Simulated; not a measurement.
# AlF₃H₄OSi: one molecule under many settings

How do the results and run time of AlF₃H₄OSi respond when the settings are drawn wide?

Program: an electronic-structure code, Gaussian basis. Level of theory: the settings change from run to run. These are calculated values, not measurements.

### Step 1. The molecule

The geometry comes from an earlier relaxation with PBE0-D4 in a triple-zeta def2 set; it is a stationary point, not always the lowest conformer.

10 atoms, charge 0, spin multiplicity 1.

Atoms are counted from 1 here; the program's logs count them from 0.

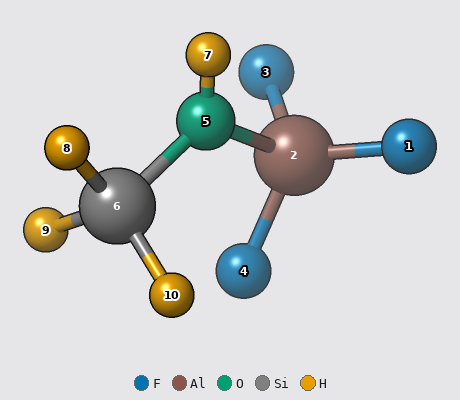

The geometry (fluorine blue, aluminium brown, oxygen teal, silicon grey, hydrogen amber); atoms are numbered from 1 in the order of the file.

### Step 2. B97/def2-TZVPD

Set apart from the defaults: high accuracy.

Input file in.yaml:

```yaml
crystal:
  periodic: [false, false, false]
  atoms:
    - {symbol: F, position_ang: [1.367100, -2.347063, 0.570881]}
    - {symbol: Al, position_ang: [0.198749, -1.615419, -0.333685]}
    - {symbol: F, position_ang: [0.208922, -1.955603, -1.947143]}
    - {symbol: F, position_ang: [-1.277676, -1.348047, 0.388084]}
    - {symbol: O, position_ang: [0.634614, 0.228886, -0.250796]}
    - {symbol: Si, position_ang: [-0.454632, 1.373331, 0.427094]}
    - {symbol: H, position_ang: [1.468148, 0.556075, -0.598865]}
    - {symbol: H, position_ang: [0.286182, 2.649466, 0.281310]}
    - {symbol: H, position_ang: [-1.687233, 1.375036, -0.377624]}
    - {symbol: H, position_ang: [-0.661074, 1.032039, 1.843945]}
basis:
  gaussian: {orbitals: def2-TZVPD}
hamiltonian: {xc: {name: B97}}
accuracy: high
output: {forces: true}
```

Command:

```
$ dft run in.yaml --threads 4 --pin off --events-out ev --progress --plain --max-ram 10444MiB
```

Log:

```text
Functional definition: B97
  name "B97"
  cite "Becke, J. Chem. Phys. 107, 8554 (1997) doi:10.1063/1.475007"
  parameter cx = 0.1943
  parameter cx0 = 0.8094
  parameter cx1 = 0.5073
  parameter cx2 = 0.7481
  parameter css0 = 0.1737
  parameter css1 = 2.3487
  parameter css2 = -2.4868
  parameter cos0 = 0.9454
  parameter cos1 = 0.7471
  parameter cos2 = -4.5961
  exchange = spin_sum(e_x_unif_s*poly(b97_u_x, cx0, cx1, cx2)) + cx*exact_x
  correlation = spin_sum(e_c_pw_same_spin*poly(b97_u_same, css0, css1, css2))
      + integral(e_c_pw_opposite_spin*poly(b97_u_opposite, cos0, cos1, cos2))
4579 factors; integrals over basis functions are off by at most 7.5e-9 eV
mean field evaluation 1: about -24736.3713 eV, gradient 8.0e1 eV
mean field evaluation 2: about -24721.6065 eV, gradient 1.3e2 eV
mean field evaluation 4: about -24745.2814 eV, gradient 2.5e0 eV
mean field evaluation 8: about -24745.4143 eV, gradient 2.0e-1 eV
mean field evaluation 16: about -24745.4144 eV, gradient 3.8e-5 eV
mean field -24745.41439737 eV, -909.3772060589 hartree, gradient 2.1e-8 eV, S^2 0.000000; 0 other end points of the search recorded, 0 dependent functions left out
the calculation of the forces begins
reference -24745.41440125 eV, -909.3772062017 hartree; 33, 33 occupied and 249, 249 virtual orbitals, 4579 factors
Total energy: -24745.41440125 eV, -909.3772062017 hartree
Atom 0 at     1.367100    -2.347063     0.570881 Å, force     0.193296    -0.138655     0.152270 eV/Å
Atom 1 at     0.198749    -1.615419    -0.333685 Å, force     0.008915    -0.033035    -0.008832 eV/Å
Atom 2 at     0.208922    -1.955603    -1.947143 Å, force    -0.002617    -0.072862    -0.272925 eV/Å
Atom 3 at    -1.277676    -1.348047     0.388084 Å, force    -0.241885    -0.025456     0.107356 eV/Å
Atom 4 at     0.634614     0.228886    -0.250796 Å, force     0.072313    -0.003906    -0.033275 eV/Å
Atom 5 at    -0.454632     1.373331     0.427094 Å, force    -0.112169     0.214767     0.084769 eV/Å
Atom 6 at     1.468148     0.556075    -0.598865 Å, force     0.084684     0.040887    -0.033504 eV/Å
Atom 7 at     0.286182     2.649466     0.281310 Å, force    -0.017158    -0.010196     0.006353 eV/Å
Atom 8 at    -1.687233     1.375036    -0.377624 Å, force     0.015393     0.011446     0.016454 eV/Å
Atom 9 at    -0.661074     1.032039     1.843945 Å, force    -0.000772     0.017009    -0.018667 eV/Å
Dipole moment:     0.181316     1.144832     0.088292 e Å
```

It took 39 s on 4 threads of Intel Xeon at 2.60GHz, shared host; peak memory 2.8 GiB.

Largest force 0.282 eV/Å, dipole 5.58 D.

### Step 3. revPBE/def2-mTZVP

Set apart from the defaults: atoms shaken by 0.03 Å.

Input file in.yaml:

```yaml
crystal:
  periodic: [false, false, false]
  atoms:
    - {symbol: F, position_ang: [1.353245, -2.312280, 0.575864]}
    - {symbol: Al, position_ang: [0.204381, -1.593060, -0.337090]}
    - {symbol: F, position_ang: [0.142859, -1.906654, -1.882213]}
    - {symbol: F, position_ang: [-1.286714, -1.310323, 0.354049]}
    - {symbol: O, position_ang: [0.640478, 0.195306, -0.194648]}
    - {symbol: Si, position_ang: [-0.449517, 1.438020, 0.409534]}
    - {symbol: H, position_ang: [1.493165, 0.603763, -0.591124]}
    - {symbol: H, position_ang: [0.272481, 2.610242, 0.282800]}
    - {symbol: H, position_ang: [-1.656392, 1.405270, -0.336320]}
    - {symbol: H, position_ang: [-0.670718, 1.036586, 1.825176]}
basis:
  gaussian: {orbitals: def2-mTZVP}
hamiltonian: {xc: {name: revPBE}}
output: {forces: true}
```

Same command.

Log:

```text
Functional definition: revPBE
  name "revPBE"
  cite "Zhang & Yang, Phys. Rev. Lett. 80, 890 (1998) doi:10.1103/PhysRevLett.80.890"
  cite "Perdew, Burke & Ernzerhof, Phys. Rev. Lett. 77, 3865 (1996) doi:10.1103/PhysRevLett.77.3865"
  parameter kappa = 1.245
  parameter beta = 0.06672455060314922
  exchange = pbe_x(kappa = kappa, mu = beta*pi^2/3)
  correlation = pbe_c(beta = beta)
1202 factors; their error is unknown
mean field evaluation 1: about -24731.3659 eV, gradient 8.8e1 eV
mean field evaluation 2: about -24693.6285 eV, gradient 1.8e2 eV
mean field evaluation 4: about -24742.2383 eV, gradient 8.2e0 eV
mean field evaluation 8: about -24742.3371 eV, gradient 1.5e-1 eV
mean field evaluation 16: about -24742.3129 eV, gradient 1.6e-4 eV
mean field -24742.31285765 eV, -909.2632265765 hartree, gradient 1.8e-5 eV, S^2 0.000000; 0 other end points of the search recorded, 0 dependent functions left out
the calculation of the forces begins
reference -24742.31292467 eV, -909.2632290396 hartree; 33, 33 occupied and 104, 104 virtual orbitals, 1202 factors
Total energy: -24742.31292467 eV, -909.2632290396 hartree
Atom 0 at     1.353245    -2.312280     0.575864 Å, force     0.992209    -0.765098     0.733646 eV/Å
Atom 1 at     0.204381    -1.593060    -0.337090 Å, force    -0.467184     0.347610     2.230357 eV/Å
Atom 2 at     0.142859    -1.906654    -1.882213 Å, force     0.022422    -0.807824    -3.495539 eV/Å
Atom 3 at    -1.286714    -1.310323     0.354049 Å, force    -0.884357    -0.034003     0.497201 eV/Å
Atom 4 at     0.640478     0.195306    -0.194648 Å, force     2.124741     2.384558    -0.959458 eV/Å
Atom 5 at    -0.449517     1.438020     0.409534 Å, force    -0.360897    -2.549818     1.362749 eV/Å
Atom 6 at     1.493165     0.603763    -0.591124 Å, force    -1.589076    -1.035139     0.724910 eV/Å
Atom 7 at     0.272481     2.610242     0.282800 Å, force     1.298570     2.094553    -0.295887 eV/Å
Atom 8 at    -1.656392     1.405270    -0.336320 Å, force    -1.115236     0.116298    -0.847857 eV/Å
Atom 9 at    -0.670718     1.036586     1.825176 Å, force    -0.021193     0.248864     0.049878 eV/Å
Dipole moment:     0.240281     1.241332     0.007560 e Å
```

Wall time 1.2 s (4 threads of Intel Xeon at 2.60GHz, shared host).

Largest force 3.588 eV/Å, dipole 6.07 D.

### Step 4. B3LYP5/6-31++G**

This run has finite nuclei.

Input file in.yaml:

```yaml
crystal:
  periodic: [false, false, false]
  atoms:
    - {symbol: F, position_ang: [1.367100, -2.347063, 0.570881]}
    - {symbol: Al, position_ang: [0.198749, -1.615419, -0.333685]}
    - {symbol: F, position_ang: [0.208922, -1.955603, -1.947143]}
    - {symbol: F, position_ang: [-1.277676, -1.348047, 0.388084]}
    - {symbol: O, position_ang: [0.634614, 0.228886, -0.250796]}
    - {symbol: Si, position_ang: [-0.454632, 1.373331, 0.427094]}
    - {symbol: H, position_ang: [1.468148, 0.556075, -0.598865]}
    - {symbol: H, position_ang: [0.286182, 2.649466, 0.281310]}
    - {symbol: H, position_ang: [-1.687233, 1.375036, -0.377624]}
    - {symbol: H, position_ang: [-0.661074, 1.032039, 1.843945]}
basis:
  gaussian: {orbitals: "6-31++G**", nuclear_model: gaussian}
hamiltonian: {xc: {name: B3LYP5}}
```

The command is unchanged.

Log:

```text
Functional definition: B3LYP5
  name "B3LYP5"
  cite "Stephens, Devlin, Chabalowski & Frisch, J. Phys. Chem. 98, 11623 (1994) doi:10.1021/j100096a001"
  cite "Becke, Phys. Rev. A 38, 3098 (1988) doi:10.1103/PhysRevA.38.3098"
  cite "Lee, Yang & Parr, Phys. Rev. B 37, 785 (1988) doi:10.1103/PhysRevB.37.785"
  cite "Vosko, Wilk & Nusair, Can. J. Phys. 58, 1200 (1980) doi:10.1139/p80-159"
  parameter a0 = 0.2
  parameter ax = 0.72
  parameter ac = 0.81
  exchange = (1 - a0 - ax)*slater_x + ax*b88_x + a0*exact_x
  correlation = (1 - ac)*vwn5_c + ac*lyp_c
1343 factors; their error is unknown
mean field evaluation 1: about -24729.6970 eV, gradient 8.0e1 eV
mean field evaluation 2: about -24712.7565 eV, gradient 1.3e2 eV
mean field evaluation 4: about -24739.5091 eV, gradient 2.3e0 eV
mean field evaluation 8: about -24739.6081 eV, gradient 3.6e-2 eV
mean field -24739.60813689 eV, -909.1638299220 hartree, gradient 1.4e-5 eV, S^2 0.000000; 0 other end points of the search recorded, 0 dependent functions left out
reference -24739.60852174 eV, -909.1638440649 hartree; 33, 33 occupied and 113, 113 virtual orbitals, 1343 factors
Total energy: -24739.60852174 eV, -909.1638440649 hartree
```

It took 1.6 s on 4 threads of Intel Xeon at 2.60GHz, shared host.

### Step 5. B2PLYP/def2-SVP

This run has unrestricted orbitals, density fitting with cc-pVTZ-jkfit.

in.yaml: that of step 4 with these lines changed.

```diff
@@ -14,3 +14,5 @@
 basis:
-  gaussian: {orbitals: "6-31++G**", nuclear_model: gaussian}
-hamiltonian: {xc: {name: B3LYP5}}
+  gaussian: {orbitals: def2-SVP, fitting: {mean_field: cc-pVTZ-jkfit}}
+magnetization: {spin_polarized: true, initial_magnetization: 0}
+hamiltonian: {xc: {name: B2PLYP}}
+output: {forces: true}
```

The command is unchanged.

Log:

```text
Functional definition: B2PLYP
  name "B2PLYP"
  cite "Grimme, J. Chem. Phys. 124, 034108 (2006) doi:10.1063/1.2148954"
  cite "Becke, Phys. Rev. A 38, 3098 (1988) doi:10.1103/PhysRevA.38.3098"
  cite "Lee, Yang & Parr, Phys. Rev. B 37, 785 (1988) doi:10.1103/PhysRevB.37.785"
  parameter a = 0.53
  parameter c = 0.27
  exchange = (1 - a)*b88_x + a*exact_x
  correlation = (1 - c)*lyp_c + c*(mp2_os + mp2_ss)
678 factors; integrals over basis functions are off by at most 1.0e-1 eV
mean field evaluation 1: about -24704.7949 eV, gradient 4.2e1 eV
mean field evaluation 2: about -24704.7980 eV, gradient 4.2e1 eV
mean field evaluation 4: about -24710.3830 eV, gradient 8.8e-1 eV
mean field evaluation 8: about -24710.3879 eV, gradient 1.5e-2 eV
mean field -24710.38787479 eV, -908.0900050962 hartree, gradient 8.1e-6 eV, S^2 0.000000; 0 other end points of the search recorded, 0 dependent functions left out
14 core orbitals not correlated: weight in the atoms' cores, before any rotation towards them, 1.000 or more for the frozen orbitals, at most 0.000 for the correlated occupied ones
reference -24710.38805170 eV, -908.0900115975 hartree; 19, 19 occupied and 79, 79 virtual orbitals, 678 factors
second order -29.73640368 eV of doubles, -0.00000000 eV of singles
the calculation of the forces begins
mean field evaluation 16: about -24710.3879 eV, gradient 8.1e-6 eV
Total energy: -24718.41688070 eV, -908.3850656209 hartree
Atom 0 at     1.367100    -2.347063     0.570881 Å, force     0.353409    -0.252826     0.287002 eV/Å
Atom 1 at     0.198749    -1.615419    -0.333685 Å, force     0.062850    -0.010359    -0.030554 eV/Å
Atom 2 at     0.208922    -1.955603    -1.947143 Å, force    -0.010640    -0.128973    -0.502215 eV/Å
Atom 3 at    -1.277676    -1.348047     0.388084 Å, force    -0.437524     0.105668     0.217336 eV/Å
Atom 4 at     0.634614     0.228886    -0.250796 Å, force     0.257739    -0.267443    -0.158416 eV/Å
Atom 5 at    -0.454632     1.373331     0.427094 Å, force    -0.496789     0.421362     0.295556 eV/Å
Atom 6 at     1.468148     0.556075    -0.598865 Å, force     0.288192     0.076950    -0.124799 eV/Å
Atom 7 at     0.286182     2.649466     0.281310 Å, force    -0.023113    -0.009806     0.009039 eV/Å
Atom 8 at    -1.687233     1.375036    -0.377624 Å, force     0.012234     0.029575     0.023413 eV/Å
Atom 9 at    -0.661074     1.032039     1.843945 Å, force    -0.006358     0.035853    -0.016361 eV/Å
Dipole moment:     0.206145     1.170949     0.080477 e Å
```

Run time: 4.6 s. Hardware: 4 threads of Intel Xeon at 2.60GHz, shared host.

Largest force 0.715 eV/Å, dipole 5.72 D, ⟨S²⟩ 0.000.

### Step 6. SPW92/def2-mTZVP

Set apart from the defaults: atoms shaken by 0.03 Å, finite nuclei, the search for lower states set to light.

Input file in.yaml:

```yaml
crystal:
  periodic: [false, false, false]
  atoms:
    - {symbol: F, position_ang: [1.312197, -2.396323, 0.647222]}
    - {symbol: Al, position_ang: [0.220948, -1.631101, -0.320559]}
    - {symbol: F, position_ang: [0.173556, -1.966960, -1.986590]}
    - {symbol: F, position_ang: [-1.290540, -1.285016, 0.395277]}
    - {symbol: O, position_ang: [0.630846, 0.225455, -0.271317]}
    - {symbol: Si, position_ang: [-0.486344, 1.344245, 0.425709]}
    - {symbol: H, position_ang: [1.469991, 0.604418, -0.569927]}
    - {symbol: H, position_ang: [0.236405, 2.597443, 0.275888]}
    - {symbol: H, position_ang: [-1.681797, 1.389049, -0.357800]}
    - {symbol: H, position_ang: [-0.666178, 1.005983, 1.868272]}
basis:
  gaussian: {orbitals: def2-mTZVP, nuclear_model: gaussian}
hamiltonian: {xc: {name: SPW92}}
scf: {lower_state_search: light}
```

Launched as before.

Log:

```text
Functional definition: SPW92
  name "SPW92"
  cite "Dirac, Proc. Camb. Phil. Soc. 26, 376 (1930) doi:10.1017/S0305004100016108"
  cite "Slater, Phys. Rev. 81, 385 (1951) doi:10.1103/PhysRev.81.385"
  cite "Perdew & Wang, Phys. Rev. B 45, 13244 (1992) doi:10.1103/PhysRevB.45.13244"
  exchange = slater_x
  correlation = pw_c
1202 factors; their error is unknown
mean field evaluation 1: about -24612.1236 eV, gradient 8.4e1 eV
mean field evaluation 2: about -24574.7978 eV, gradient 1.8e2 eV
mean field evaluation 4: about -24622.3965 eV, gradient 6.5e0 eV
mean field evaluation 8: about -24622.4596 eV, gradient 3.2e-1 eV
mean field evaluation 16: about -24622.4366 eV, gradient 1.4e-4 eV
mean field -24622.43660293 eV, -904.8578554706 hartree, gradient 1.8e-5 eV, S^2 0.000000; 0 other end points of the search recorded, 0 dependent functions left out
reference -24622.43665237 eV, -904.8578572877 hartree; 33, 33 occupied and 104, 104 virtual orbitals, 1202 factors
Total energy: -24622.43665237 eV, -904.8578572877 hartree
```

Wall time 0.65 s (4 threads of Intel Xeon at 2.60GHz, shared host).

### Step 7. revPBE/6-31G

Options: coordinates scaled by 1.25.

Input file in.yaml:

```yaml
crystal:
  periodic: [false, false, false]
  atoms:
    - {symbol: F, position_ang: [1.708874, -2.933829, 0.713602]}
    - {symbol: Al, position_ang: [0.248436, -2.019274, -0.417106]}
    - {symbol: F, position_ang: [0.261152, -2.444504, -2.433929]}
    - {symbol: F, position_ang: [-1.597095, -1.685059, 0.485105]}
    - {symbol: O, position_ang: [0.793268, 0.286107, -0.313495]}
    - {symbol: Si, position_ang: [-0.568290, 1.716664, 0.533867]}
    - {symbol: H, position_ang: [1.835185, 0.695093, -0.748582]}
    - {symbol: H, position_ang: [0.357728, 3.311833, 0.351638]}
    - {symbol: H, position_ang: [-2.109041, 1.718795, -0.472030]}
    - {symbol: H, position_ang: [-0.826343, 1.290048, 2.304931]}
basis:
  gaussian: {orbitals: 6-31G}
hamiltonian: {xc: {name: revPBE}}
output: {forces: true}
```

Launched as before.

Log:

```text
Functional definition: revPBE
  name "revPBE"
  cite "Zhang & Yang, Phys. Rev. Lett. 80, 890 (1998) doi:10.1103/PhysRevLett.80.890"
  cite "Perdew, Burke & Ernzerhof, Phys. Rev. Lett. 77, 3865 (1996) doi:10.1103/PhysRevLett.77.3865"
  parameter kappa = 1.245
  parameter beta = 0.06672455060314922
  exchange = pbe_x(kappa = kappa, mu = beta*pi^2/3)
  correlation = pbe_c(beta = beta)
934 factors; their error is unknown
mean field evaluation 1: about -24714.6610 eV, gradient 8.2e1 eV
mean field evaluation 2: about -24367.8314 eV, gradient 3.4e2 eV
mean field evaluation 4: about -24724.7836 eV, gradient 3.4e1 eV
mean field evaluation 8: about -24727.0424 eV, gradient 2.0e0 eV
mean field evaluation 16: about -24726.9801 eV, gradient 1.4e-3 eV
mean field -24726.98008286 eV, -908.6997574962 hartree, gradient 2.7e-5 eV, S^2 0.000000; 0 other end points of the search recorded, 0 dependent functions left out
the calculation of the forces begins
reference -24726.98015557 eV, -908.6997601682 hartree; 33, 33 occupied and 37, 37 virtual orbitals, 934 factors
Total energy: -24726.98015557 eV, -908.6997601682 hartree
Atom 0 at     1.708874    -2.933829     0.713602 Å, force    -2.729802     1.710146    -2.113935 eV/Å
Atom 1 at     0.248436    -2.019274    -0.417106 Å, force    -0.043879    -0.086342     0.004270 eV/Å
Atom 2 at     0.261152    -2.444504    -2.433929 Å, force    -0.023399     0.794896     3.769023 eV/Å
Atom 3 at    -1.597095    -1.685059     0.485105 Å, force     3.308680    -0.372260    -1.582784 eV/Å
Atom 4 at     0.793268     0.286107    -0.313495 Å, force     1.862944     1.374044    -0.703866 eV/Å
Atom 5 at    -0.568290     1.716664     0.533867 Å, force     0.413205    -0.071020    -0.205654 eV/Å
Atom 6 at     1.835185     0.695093    -0.748582 Å, force    -4.265104    -1.438868     1.809589 eV/Å
Atom 7 at     0.357728     3.311833     0.351638 Å, force    -1.329844    -2.367093     0.250466 eV/Å
Atom 8 at    -2.109041     1.718795    -0.472030 Å, force     2.372435    -0.095476     1.487122 eV/Å
Atom 9 at    -0.826343     1.290048     2.304931 Å, force     0.434763     0.551974    -2.714230 eV/Å
Dipole moment:     0.088366     1.524155     0.188597 e Å
```

Run time: 0.7 s. Hardware: 4 threads of Intel Xeon at 2.60GHz, shared host.

Largest force 4.851 eV/Å, dipole 7.39 D.

### Step 8. r2SCAN0/aug-pcseg-2

This run has multiplicity 3, D3(BJ) with three-body dispersion, relativity set to none.

Input file in.yaml:

```yaml
crystal:
  periodic: [false, false, false]
  atoms:
    - {symbol: F, position_ang: [1.367100, -2.347063, 0.570881]}
    - {symbol: Al, position_ang: [0.198749, -1.615419, -0.333685]}
    - {symbol: F, position_ang: [0.208922, -1.955603, -1.947143]}
    - {symbol: F, position_ang: [-1.277676, -1.348047, 0.388084]}
    - {symbol: O, position_ang: [0.634614, 0.228886, -0.250796]}
    - {symbol: Si, position_ang: [-0.454632, 1.373331, 0.427094]}
    - {symbol: H, position_ang: [1.468148, 0.556075, -0.598865]}
    - {symbol: H, position_ang: [0.286182, 2.649466, 0.281310]}
    - {symbol: H, position_ang: [-1.687233, 1.375036, -0.377624]}
    - {symbol: H, position_ang: [-0.661074, 1.032039, 1.843945]}
basis:
  gaussian: {orbitals: aug-pcseg-2}
magnetization: {spin_polarized: true, initial_magnetization: 2}
hamiltonian: {xc: {name: r2SCAN0}, dispersion: d3bjatm, pseudopotentials: {relativity: none}}
output: {forces: true}
```

Same command.

Log:

```text
Functional definition: r2SCAN0
  name "r2SCAN0"
  cite "Bursch, Neugebauer, Ehlert & Grimme, J. Chem. Phys. 156, 134105 (2022) doi:10.1063/5.0086040"
  cite "Furness, Kaplan, Ning, Perdew & Sun, J. Phys. Chem. Lett. 11, 8208 (2020) doi:10.1021/acs.jpclett.0c02405"
  cite "Furness, Kaplan, Ning, Perdew & Sun, J. Phys. Chem. Lett. 11, 9248 (2020) doi:10.1021/acs.jpclett.0c03077"
  parent r2scan
  parameter a = 0.25
  parameter k0 = 0.174
  parameter k1 = 0.065
  parameter a1 = 4.9479
  exchange = (1 - a)*r2scan_x(k0 = k0, k1 = k1, a1 = a1) + a*exact_x
  correlation = r2scan_c
1714 factors; their error is unknown
mean field evaluation 1: about -24725.6114 eV, gradient 5.6e1 eV
mean field evaluation 2: about -24699.1573 eV, gradient 1.0e2 eV
mean field evaluation 4: about -24736.0280 eV, gradient 4.9e0 eV
mean field evaluation 8: about -24736.1473 eV, gradient 2.9e-1 eV
mean field evaluation 16: about -24736.2363 eV, gradient 1.4e-2 eV
mean field evaluation 32: about -24736.4169 eV, gradient 3.7e-1 eV
mean field -24736.42191391 eV, -909.0467383872 hartree, gradient 6.4e-6 eV, S^2 2.015868; 4 other end points of the search recorded, 0 dependent functions left out
the calculation of the forces begins
reference -24736.42195861 eV, -909.0467400300 hartree; 34, 32 occupied and 342, 344 virtual orbitals, 1714 factors
Total energy: -24736.48735097 eV, -909.0491431549 hartree
Atom 0 at     1.367100    -2.347063     0.570881 Å, force    -0.266073     0.174374    -0.154222 eV/Å
Atom 1 at     0.198749    -1.615419    -0.333685 Å, force     0.018716    -0.455924    -0.060538 eV/Å
Atom 2 at     0.208922    -1.955603    -1.947143 Å, force    -0.041822     0.103182     0.335296 eV/Å
Atom 3 at    -1.277676    -1.348047     0.388084 Å, force     0.117943    -0.094933    -0.079400 eV/Å
Atom 4 at     0.634614     0.228886    -0.250796 Å, force    -0.767197    -0.828021     0.242629 eV/Å
Atom 5 at    -0.454632     1.373331     0.427094 Å, force     1.940478     2.686755    -0.244311 eV/Å
Atom 6 at     1.468148     0.556075    -0.598865 Å, force     0.905822     0.503891    -0.367630 eV/Å
Atom 7 at     0.286182     2.649466     0.281310 Å, force    -0.010655    -0.356543    -0.124794 eV/Å
Atom 8 at    -1.687233     1.375036    -0.377624 Å, force    -1.298713    -0.732326    -0.480257 eV/Å
Atom 9 at    -0.661074     1.032039     1.843945 Å, force    -0.598499    -1.000455     0.933225 eV/Å
Dipole moment:    -0.056895     0.836487     0.140896 e Å
```

Run time: 2.3 min. Hardware: 4 threads of Intel Xeon at 2.60GHz, shared host; peak memory 2.9 GiB.

Largest force 3.323 eV/Å, dipole 4.08 D, ⟨S²⟩ 2.016.

[end of part 1 of 2]
